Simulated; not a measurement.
Single-point calculation of C₂H₅FOSi₂ (charge +1)

The run: single-point calculation of C₂H₅FOSi₂, charge +1, multiplicity 2. Method and program: UKS rPW86-PBE/6-31G.

Some settings of this run were made unusual or wrong on purpose. The geometry comes from this level: PBE0-D4/def2-TZVP.

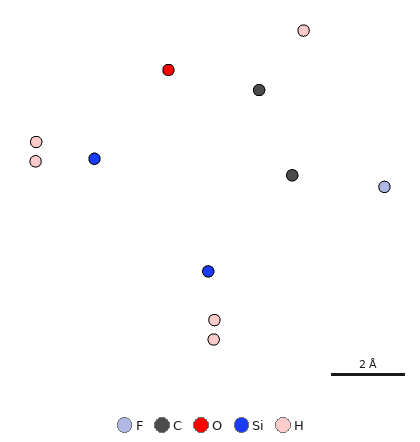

**Figure 1.** The structure as given in the input (stick view, seen on its broad side). Sticks are drawn by distance; a stretched bond gets none, so the picture shows separate pieces.

**Input file**
```yaml
crystal:
  periodic: [false, false, false]
  atoms:
    - {symbol: F, position_ang: [3.850267, -2.221019, -2.434358]}
    - {symbol: C, position_ang: [2.015196, -1.096099, -1.054885]}
    - {symbol: C, position_ang: [2.514833, -0.514523, 1.357833]}
    - {symbol: O, position_ang: [0.833794, 0.611740, 2.921738]}
    - {symbol: Si, position_ang: [-2.040048, 1.300883, 1.709304]}
    - {symbol: Si, position_ang: [-1.181559, -0.303912, -2.317415]}
    - {symbol: H, position_ang: [4.329703, -0.915222, 2.229511]}
    - {symbol: H, position_ang: [-2.441240, 4.067467, 1.927337]}
    - {symbol: H, position_ang: [-3.976700, -0.034049, 3.235647]}
    - {symbol: H, position_ang: [-2.657904, -2.555498, -3.113024]}
    - {symbol: H, position_ang: [-1.122756, 1.552706, -4.422569]}
basis:
  gaussian: {orbitals: 6-31G}
total_charge: 1
magnetization: {spin_polarized: true, initial_magnetization: 1}
hamiltonian: {xc: {name: rPW86-PBE}}
output: {forces: true}
```

Machine: 4 threads of Arm Neoverse V1, 23 GiB of memory available, shared host.

Launched with:
```bash
dft run in.yaml --threads 4 --pin off --events-out ev --progress --plain --max-ram 10444MiB
```

**The program's output**
```
Functional definition: rPW86-PBE
  name "rPW86-PBE"
  cite "Murray, Lee & Langreth, J. Chem. Theory Comput. 5, 2754 (2009) doi:10.1021/ct900365q"
  cite "Perdew, Burke & Ernzerhof, Phys. Rev. Lett. 77, 3865 (1996) doi:10.1103/PhysRevLett.77.3865"
  parent pbe
  exchange = rpw86_x
  correlation = pbe_c
845 factors; integrals over basis functions are off by at most 2.5e-4 eV
mean field evaluation 1: about -22456.6792 eV, gradient 1.2e2 eV
mean field evaluation 2: about -20589.2088 eV, gradient 1.0e2 eV
mean field evaluation 4: about -21885.2294 eV, gradient 2.5e2 eV
mean field evaluation 8: about -22646.4815 eV, gradient 2.3e1 eV
mean field evaluation 16: about -22658.0275 eV, gradient 1.0e0 eV
mean field evaluation 32: about -22658.2698 eV, gradient 8.3e-2 eV
mean field evaluation 64: about -22643.4210 eV, gradient 2.8e1 eV
mean field evaluation 96: about -22658.4769 eV, gradient 4.8e-2 eV
mean field evaluation 128: about -22658.4526 eV, gradient 2.3e0 eV
mean field evaluation 160: about -22655.2522 eV, gradient 4.9e0 eV
mean field evaluation 192: about -22658.5681 eV, gradient 1.0e0 eV
mean field evaluation 224: about -22657.6556 eV, gradient 3.0e0 eV
mean field evaluation 256: about -22656.2311 eV, gradient 3.3e0 eV
mean field evaluation 288: about -22658.4366 eV, gradient 1.0e0 eV
mean field -22658.61879916 eV, -832.6888823058 hartree, gradient 4.3e-6 eV, S^2 4.834765; 12 other end points of the search recorded, 0 dependent functions left out
the calculation of the forces begins
reference -22658.61896095 eV, -832.6888882512 hartree; 31, 30 occupied and 41, 42 virtual orbitals, 845 factors
Total energy: -22658.61896095 eV, -832.6888882512 hartree
Atom 0 at     3.850267    -2.221019    -2.434358 Å, force    -1.373458     0.857452     1.092694 eV/Å
Atom 1 at     2.015196    -1.096099    -1.054885 Å, force     1.109599    -0.235114     0.456653 eV/Å
Atom 2 at     2.514833    -0.514523     1.357833 Å, force     0.685190    -0.263213    -0.009682 eV/Å
Atom 3 at     0.833794     0.611740     2.921738 Å, force     0.174227    -0.432554    -1.143570 eV/Å
Atom 4 at    -2.040048     1.300883     1.709304 Å, force    -0.005978     0.298109     0.557901 eV/Å
Atom 5 at    -1.181559    -0.303912    -2.317415 Å, force     0.032860    -0.592204    -0.040965 eV/Å
Atom 6 at     4.329703    -0.915222     2.229511 Å, force    -1.824679     0.416914    -0.842744 eV/Å
Atom 7 at    -2.441240     4.067467     1.927337 Å, force     0.184804    -0.892580    -0.067490 eV/Å
Atom 8 at    -3.976700    -0.034049     3.235647 Å, force     0.607655     0.349309    -0.437186 eV/Å
Atom 9 at    -2.657904    -2.555498    -3.113024 Å, force     0.413641     0.670066     0.206471 eV/Å
Atom 10 at    -1.122756     1.552706    -4.422569 Å, force    -0.003860    -0.176185     0.227917 eV/Å
Dipole moment:    -1.650544     0.714866    -0.101498 e Å
```

**Outcome**

- outcome: converged
- total energy: −22658.6190 eV
- ⟨S²⟩: 4.835
- SCF solution under orbital rotations: stable
- largest force (length of the vector): 2.053 eV/Å
- wall time: 30 s (CPU time 1.9 min)
- peak memory: 0.56 GiB

**Diagnosis**

The input was spoiled on purpose: the coordinates are scaled as if typed in the wrong unit. The run converged all the same; its numbers are those of the faulty input and shouldn't be used. ⟨S²⟩ is 4.83 against 0.75 for a pure state: the solution is spin-contaminated.
